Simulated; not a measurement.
# CHClGeN radical: single points with varied inputs

Aim: run CHClGeN radical under a spread of inputs, and see what each costs and gives.

Program: an electronic-structure code, Gaussian basis. Level of theory: the settings change from run to run. These are calculated values, not measurements.

## 1. The geometry

An earlier PBE0-D4 in a triple-zeta def2 set relaxation fixed the geometry.

SMILES `N#[C][GeH][Cl]`, 5 atoms, charge 0, spin multiplicity 2.

Atoms are counted from 1 here; the program's logs count them from 0.

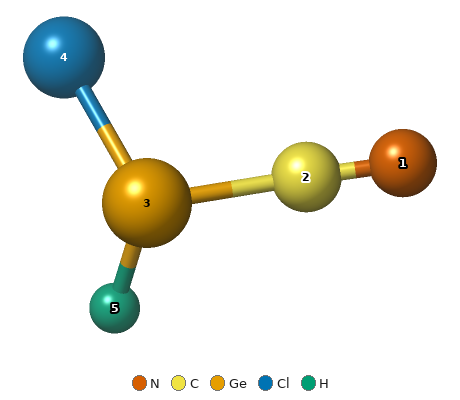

The geometry (nitrogen orange, carbon yellow, germanium amber, chlorine blue, hydrogen teal); atoms are numbered from 1 in the order of the file.

Coordinates:

```csv
atom,x (Å),y (Å),z (Å)
N1,1.2974,-1.3781,1.3892
C2,0.7590,-0.6966,0.6299
Ge3,-0.0002,0.3960,-0.7555
Cl4,-2.0177,-0.2602,-1.0155
H5,0.0114,1.8652,-0.2895
```

## 2. PBE/cc-pVDZ

Options: atoms shaken by 0.08 Å, a point charge of 2.00 e beside it.

Contents of in.yaml:

```yaml
crystal:
  periodic: [false, false, false]
  atoms:
    - {symbol: N, position_ang: [1.150577, -1.401016, 1.271731]}
    - {symbol: C, position_ang: [0.732478, -0.566952, 0.630022]}
    - {symbol: Ge, position_ang: [0.098136, 0.295776, -0.743851]}
    - {symbol: Cl, position_ang: [-1.994686, -0.122642, -1.031804]}
    - {symbol: H, position_ang: [0.023991, 1.913390, -0.276069]}
basis:
  gaussian: {orbitals: cc-pVDZ, point_charges: [{charge: 2.00, position_ang: [6.096, 0.387, -0.058]}]}
magnetization: {spin_polarized: true, initial_magnetization: 1}
hamiltonian: {xc: {name: PBE}}
output: {forces: true}
```

On the command line:

```sh
$ dft run in.yaml --threads 4 --pin off --events-out ev --progress --plain --max-ram 10444MiB
```

The log of the run:

```text
Functional definition: PBE
  name "PBE"
  cite "Perdew, Burke & Ernzerhof, Phys. Rev. Lett. 77, 3865 (1996) doi:10.1103/PhysRevLett.77.3865"
  parent pbe
  parameter kappa = 0.804
  parameter beta = 0.06672455060314922
  exchange = pbe_x(kappa = kappa, mu = beta*pi^2/3)
  correlation = pbe_c(beta = beta)
1075 factors; their error is unknown
mean field evaluation 1: about -71557.4192 eV, gradient 3.7e1 eV
mean field evaluation 2: about -71432.0819 eV, gradient 1.2e2 eV
mean field evaluation 4: about -71561.9989 eV, gradient 2.8e1 eV
mean field evaluation 8: about -71565.5094 eV, gradient 1.0e-1 eV
mean field evaluation 16: about -71565.4725 eV, gradient 9.4e-4 eV
mean field -71565.47251672 eV, -2629.9826061700 hartree, gradient 6.0e-5 eV, S^2 0.751942; 0 other end points of the search recorded, 0 dependent functions left out
the calculation of the forces begins
reference -71565.47254405 eV, -2629.9826071743 hartree; 32, 31 occupied and 46, 47 virtual orbitals, 1075 factors
Total energy: -71565.47254405 eV, -2629.9826071743 hartree
Atom 0 at     1.150577    -1.401016     1.271731 Å, force     2.723670    -4.404041     3.791508 eV/Å
Atom 1 at     0.732478    -0.566952     0.630022 Å, force    -0.744005     1.442410     0.076514 eV/Å
Atom 2 at     0.098136     0.295776    -0.743851 Å, force    -2.248611     4.539271    -3.279325 eV/Å
Atom 3 at    -1.994686    -0.122642    -1.031804 Å, force    -0.053091    -0.306877    -0.067959 eV/Å
Atom 4 at     0.023991     1.913390    -0.276069 Å, force     0.354180    -1.204251    -0.587737 eV/Å
Dipole moment:    -0.312985     0.310191    -0.366440 e Å
```

Run time: 0.9 s. Hardware: 4 threads of Intel Xeon at 2.60GHz, shared host.

Largest force 6.418 eV/Å, dipole 2.75 D, ⟨S²⟩ 0.752.

## 3. BLYP/x2c-TZVPPall

Options: multiplicity 4, atoms shaken by 0.03 Å, density fitting with cc-pVTZ-jkfit, the search for lower states set to full.

Contents of in.yaml:

```yaml
crystal:
  periodic: [false, false, false]
  atoms:
    - {symbol: N, position_ang: [1.230125, -1.316372, 1.414676]}
    - {symbol: C, position_ang: [0.752325, -0.718241, 0.654106]}
    - {symbol: Ge, position_ang: [0.010994, 0.429752, -0.756487]}
    - {symbol: Cl, position_ang: [-2.048549, -0.254202, -1.027081]}
    - {symbol: H, position_ang: [0.012162, 1.784990, -0.287496]}
basis:
  gaussian: {orbitals: x2c-TZVPPall, fitting: {mean_field: cc-pVTZ-jkfit}}
magnetization: {spin_polarized: true, initial_magnetization: 3}
hamiltonian: {xc: {name: BLYP}}
scf: {lower_state_search: full}
```

Same command.

The log of the run:

```text
Functional definition: BLYP
  name "BLYP"
  cite "Becke, Phys. Rev. A 38, 3098 (1988) doi:10.1103/PhysRevA.38.3098"
  cite "Lee, Yang & Parr, Phys. Rev. B 37, 785 (1988) doi:10.1103/PhysRevB.37.785"
  parameter beta = 0.0042
  parameter a = 0.04918
  parameter b = 0.132
  parameter c = 0.2533
  parameter d = 0.349
  exchange = b88_x(beta = beta)
  correlation = lyp_c(a = a, b = b, c = c, d = d)
516 factors; integrals over basis functions are off by at most 1.4e0 eV
mean field evaluation 1: about -72187.3698 eV, gradient 7.0e1 eV
mean field evaluation 2: about -72187.3708 eV, gradient 7.0e1 eV
mean field evaluation 4: about -72202.2652 eV, gradient 4.5e1 eV
mean field evaluation 8: about -72213.7296 eV, gradient 4.7e0 eV
mean field evaluation 16: about -72213.8296 eV, gradient 5.7e-2 eV
mean field evaluation 32: about -72213.1191 eV, gradient 7.3e0 eV
mean field evaluation 64: about -72211.0943 eV, gradient 4.5e0 eV
mean field evaluation 96: about -72195.5056 eV, gradient 3.0e1 eV
mean field evaluation 128: about -72197.3250 eV, gradient 1.3e1 eV
mean field evaluation 160: about -72213.8283 eV, gradient 6.5e-2 eV
mean field evaluation 192: about -72213.8296 eV, gradient 8.5e-3 eV
mean field evaluation 224: about -72213.8296 eV, gradient 1.5e-4 eV
mean field evaluation 256: about -72173.8087 eV, gradient 8.9e1 eV
mean field evaluation 288: about -72213.8012 eV, gradient 2.0e0 eV
mean field evaluation 320: about -72213.8296 eV, gradient 2.4e-2 eV
mean field evaluation 352: about -72213.8296 eV, gradient 1.2e-4 eV
mean field -72213.82964086 eV, -2653.8092910098 hartree, gradient 8.6e-6 eV, S^2 3.753699; 16 other end points of the search recorded, 0 dependent functions left out
reference -72213.82995542 eV, -2653.8093025698 hartree; 33, 30 occupied and 133, 136 virtual orbitals, 516 factors
Total energy: -72213.82995542 eV, -2653.8093025698 hartree
Relativity: scalar
```

It took 14 s on 4 threads of Intel Xeon at 2.60GHz, shared host.

⟨S²⟩ 3.754.

## 4. B3LYP5/6-31G

Contents of in.yaml:

```yaml
crystal:
  periodic: [false, false, false]
  atoms:
    - {symbol: N, position_ang: [1.297373, -1.378073, 1.389160]}
    - {symbol: C, position_ang: [0.759016, -0.696599, 0.629947]}
    - {symbol: Ge, position_ang: [-0.000239, 0.395983, -0.755515]}
    - {symbol: Cl, position_ang: [-2.017685, -0.260188, -1.015456]}
    - {symbol: H, position_ang: [0.011434, 1.865177, -0.289538]}
basis:
  gaussian: {orbitals: 6-31G}
magnetization: {spin_polarized: true, initial_magnetization: 1}
hamiltonian: {xc: {name: B3LYP5}}
output: {forces: true}
```

The command is unchanged.

The log of the run:

```text
Functional definition: B3LYP5
  name "B3LYP5"
  cite "Stephens, Devlin, Chabalowski & Frisch, J. Phys. Chem. 98, 11623 (1994) doi:10.1021/j100096a001"
  cite "Becke, Phys. Rev. A 38, 3098 (1988) doi:10.1103/PhysRevA.38.3098"
  cite "Lee, Yang & Parr, Phys. Rev. B 37, 785 (1988) doi:10.1103/PhysRevB.37.785"
  cite "Vosko, Wilk & Nusair, Can. J. Phys. 58, 1200 (1980) doi:10.1139/p80-159"
  parameter a0 = 0.2
  parameter ax = 0.72
  parameter ac = 0.81
  exchange = (1 - a0 - ax)*slater_x + ax*b88_x + a0*exact_x
  correlation = (1 - ac)*vwn5_c + ac*lyp_c
684 factors; integrals over basis functions are off by at most 4.0e-4 eV
mean field evaluation 1: about -71562.3542 eV, gradient 3.0e1 eV
mean field evaluation 2: about -71527.2244 eV, gradient 7.6e1 eV
mean field evaluation 4: about -71566.6767 eV, gradient 5.5e0 eV
mean field evaluation 8: about -71566.9296 eV, gradient 1.1e-1 eV
mean field evaluation 16: about -71566.9297 eV, gradient 2.5e-4 eV
mean field -71566.92974097 eV, -2630.0361581732 hartree, gradient 3.3e-5 eV, S^2 0.751892; 0 other end points of the search recorded, 0 dependent functions left out
the calculation of the forces begins
reference -71566.92995784 eV, -2630.0361661432 hartree; 32, 31 occupied and 30, 31 virtual orbitals, 684 factors
Total energy: -71566.92995784 eV, -2630.0361661432 hartree
Atom 0 at     1.297373    -1.378073     1.389160 Å, force     1.317960    -1.698639     1.910633 eV/Å
Atom 1 at     0.759016    -0.696599     0.629947 Å, force    -1.235912     1.678683    -1.842364 eV/Å
Atom 2 at    -0.000239     0.395983    -0.755515 Å, force     1.736823     0.448262     0.112211 eV/Å
Atom 3 at    -2.017685    -0.260188    -1.015456 Å, force    -1.832527    -0.576282    -0.255613 eV/Å
Atom 4 at     0.011434     1.865177    -0.289538 Å, force     0.013658     0.147975     0.075133 eV/Å
Dipole moment:     0.103798     0.548089    -0.387244 e Å
```

Wall time 1.2 s (4 threads of Intel Xeon at 2.60GHz, shared host).

Largest force 2.876 eV/Å, dipole 3.26 D, ⟨S²⟩ 0.752.

## 5. CCSD(T)/STO-3G

Set apart from the defaults: multiplicity 4, atoms shaken by 0.15 Å, a grid of angular degree 47, finite nuclei, 2 DIIS vectors.

Contents of in.yaml:

```yaml
crystal:
  periodic: [false, false, false]
  atoms:
    - {symbol: N, position_ang: [1.621513, -1.475829, 1.308000]}
    - {symbol: C, position_ang: [0.763469, -0.934535, 0.862357]}
    - {symbol: Ge, position_ang: [0.103096, 0.217645, -0.895653]}
    - {symbol: Cl, position_ang: [-2.077652, -0.210490, -0.810438]}
    - {symbol: H, position_ang: [-0.253272, 1.887286, -0.173229]}
basis:
  gaussian: {orbitals: STO-3G, final_grid: {core_spheres: 20, valence_spheres: 16, degree: 47}, nuclear_model: gaussian}
magnetization: {spin_polarized: true, initial_magnetization: 3}
hamiltonian: {xc: {name: HF}}
correlation: {method: ccsd_t, diis_vectors: 2}
```

The command is unchanged.

The log of the run:

```text
Functional definition: HF
  name "HF"
  cite "Fock, Z. Phys. 61, 126 (1930) doi:10.1007/BF01340294"
  parent pbe
  exchange = exact_x
  correlation = 0
422 factors; integrals over basis functions are off by at most 2.6e-5 eV
mean field evaluation 1: about -70684.0773 eV, gradient 1.9e1 eV
mean field evaluation 2: about -70684.1304 eV, gradient 1.9e1 eV
mean field evaluation 4: about -70687.5981 eV, gradient 3.5e0 eV
mean field evaluation 8: about -70688.4927 eV, gradient 8.1e-1 eV
mean field evaluation 16: about -70688.6195 eV, gradient 1.7e-4 eV
mean field evaluation 32: about -70688.5483 eV, gradient 3.1e-1 eV
mean field evaluation 64: about -70687.7955 eV, gradient 8.9e-1 eV
mean field evaluation 96: about -70687.1433 eV, gradient 4.2e0 eV
mean field evaluation 128: about -70685.9244 eV, gradient 3.3e0 eV
mean field evaluation 160: about -70687.5987 eV, gradient 7.5e-4 eV
mean field evaluation 192: about -70685.9243 eV, gradient 1.1e0 eV
mean field -70688.61791270 eV, -2597.7587938255 hartree, gradient 2.7e-6 eV, S^2 3.809065; 10 other end points of the search recorded, 0 dependent functions left out
determinant -70688.61791270 eV, -2597.7587938255 hartree, with singles and doubles -70693.24766973 eV, -2597.9289342582 hartree
determinant -70687.83903845 eV, -2597.7301707248 hartree, with singles and doubles -70692.82971719 eV, -2597.9135747859 hartree
determinant -70687.59870390 eV, -2597.7213385931 hartree, with singles and doubles -70691.83406365 eV, -2597.8769851930 hartree
determinant -70687.25675153 eV, -2597.7087720752 hartree, with singles and doubles -70691.17289157 eV, -2597.8526875672 hartree
determinant -70686.76360407 eV, -2597.6906492404 hartree, with singles and doubles -70691.86726243 eV, -2597.8782052256 hartree
determinant -70688.61791270 eV, -2597.7587938255 hartree, with singles and doubles -70693.32600137 eV, -2597.9318128931 hartree
determinant -70687.83903845 eV, -2597.7301707248 hartree, with singles and doubles -70692.86475358 eV, -2597.9148623493 hartree
16 core orbitals not correlated: weight in the atoms' cores, before any rotation towards them, 1.000 or more for the frozen orbitals, at most 0.000 for the correlated occupied ones
reference -70688.61791270 eV, -2597.7587938255 hartree; 17, 14 occupied and 5, 8 virtual orbitals, 422 factors
second order -3.13689394 eV of doubles, -0.00000000 eV of singles
cycle   1  -4.70808228 eV  change    6.4e-6 eV  update   6.5e-6
perturbative correction -0.15295373 eV, -0.0056209458 hartree
Total energy: -70693.47894870 eV, -2597.9374336038 hartree
```

Wall time 3.2 s (4 threads of Intel Xeon at 2.60GHz, shared host).

⟨S²⟩ 3.809, T1 0.066 (high: a single determinant is a poor start).

## 6. B97/def2-mTZVP

Contents of in.yaml:

```yaml
crystal:
  periodic: [false, false, false]
  atoms:
    - {symbol: N, position_ang: [1.297373, -1.378073, 1.389160]}
    - {symbol: C, position_ang: [0.759016, -0.696599, 0.629947]}
    - {symbol: Ge, position_ang: [-0.000239, 0.395983, -0.755515]}
    - {symbol: Cl, position_ang: [-2.017685, -0.260188, -1.015456]}
    - {symbol: H, position_ang: [0.011434, 1.865177, -0.289538]}
basis:
  gaussian: {orbitals: def2-mTZVP}
magnetization: {spin_polarized: true, initial_magnetization: 1}
hamiltonian: {xc: {name: B97}}
output: {forces: true}
```

Launched as before.

The log of the run:

```text
Functional definition: B97
  name "B97"
  cite "Becke, J. Chem. Phys. 107, 8554 (1997) doi:10.1063/1.475007"
  parameter cx = 0.1943
  parameter cx0 = 0.8094
  parameter cx1 = 0.5073
  parameter cx2 = 0.7481
  parameter css0 = 0.1737
  parameter css1 = 2.3487
  parameter css2 = -2.4868
  parameter cos0 = 0.9454
  parameter cos1 = 0.7471
  parameter cos2 = -4.5961
  exchange = spin_sum(e_x_unif_s*poly(b97_u_x, cx0, cx1, cx2)) + cx*exact_x
  correlation = spin_sum(e_c_pw_same_spin*poly(b97_u_same, css0, css1, css2))
      + integral(e_c_pw_opposite_spin*poly(b97_u_opposite, cos0, cos1, cos2))
890 factors; integrals over basis functions are off by at most 5.6e-4 eV
mean field evaluation 1: about -71572.1658 eV, gradient 3.9e1 eV
mean field evaluation 2: about -71514.8263 eV, gradient 1.0e2 eV
mean field evaluation 4: about -71578.5066 eV, gradient 1.4e1 eV
mean field evaluation 8: about -71579.2714 eV, gradient 2.6e-1 eV
mean field evaluation 16: about -71579.2718 eV, gradient 3.4e-4 eV
mean field -71579.27178816 eV, -2630.4897200418 hartree, gradient 4.5e-5 eV, S^2 0.752218; 0 other end points of the search recorded, 0 dependent functions left out
the calculation of the forces begins
reference -71579.27181033 eV, -2630.4897208567 hartree; 32, 31 occupied and 67, 68 virtual orbitals, 890 factors
Total energy: -71579.27181033 eV, -2630.4897208567 hartree
Atom 0 at     1.297373    -1.378073     1.389160 Å, force     0.423929    -0.538227     0.587595 eV/Å
Atom 1 at     0.759016    -0.696599     0.629947 Å, force    -0.293101     0.393550    -0.354332 eV/Å
Atom 2 at    -0.000239     0.395983    -0.755515 Å, force     0.372976     0.174751    -0.227612 eV/Å
Atom 3 at    -2.017685    -0.260188    -1.015456 Å, force    -0.488280    -0.130948    -0.063783 eV/Å
Atom 4 at     0.011434     1.865177    -0.289538 Å, force    -0.015523     0.100875     0.058132 eV/Å
Dipole moment:    -0.032919     0.523981    -0.449696 e Å
```

Run time: 2.9 s. Hardware: 4 threads of Intel Xeon at 2.60GHz, shared host.

Largest force 0.903 eV/Å, dipole 3.32 D, ⟨S²⟩ 0.752.

(Part 1 of 2 ends here.)
